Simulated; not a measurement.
# Bands of Be₃N₂ along high-symmetry lines

Be₃N₂ (space group R3m, No. 160), a = 2.840 Å and c = 14.599 Å. The plot shows bands computed with LDA (a plane-wave cutoff of 420 eV and 10 × 10 × 10 k-points). Dots are the computed points. Zero is the top of the valence band.

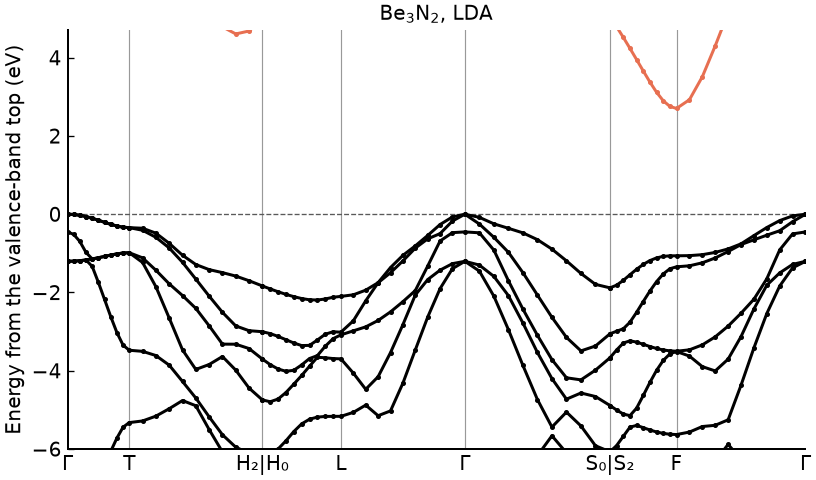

## Exercises

1. Where on the path is the highest filled state?
2. Where is the bottom of the conduction band?
3. Is the gap on this path direct, and how large is it?

## Answers

1. At Γ.
2. At F.
3. Indirect, 2.70 eV; the smallest vertical gap is 3.77 eV.

LDA as a rule gives too small a gap, so the measured one is probably larger. Whether Be₃N₂ takes this structure at room conditions isn't tested here.

Cost of the run (SCF and bands, LDA, Be3N2, 5 atoms, k-mesh 10×10×10, cutoff 420 eV): 8.5 s of wall time on 1 × NVIDIA H100 80GB HBM3 (shared by up to 6 runs) with 2 threads of AMD EPYC 7R13 (Zen 3), shared host.
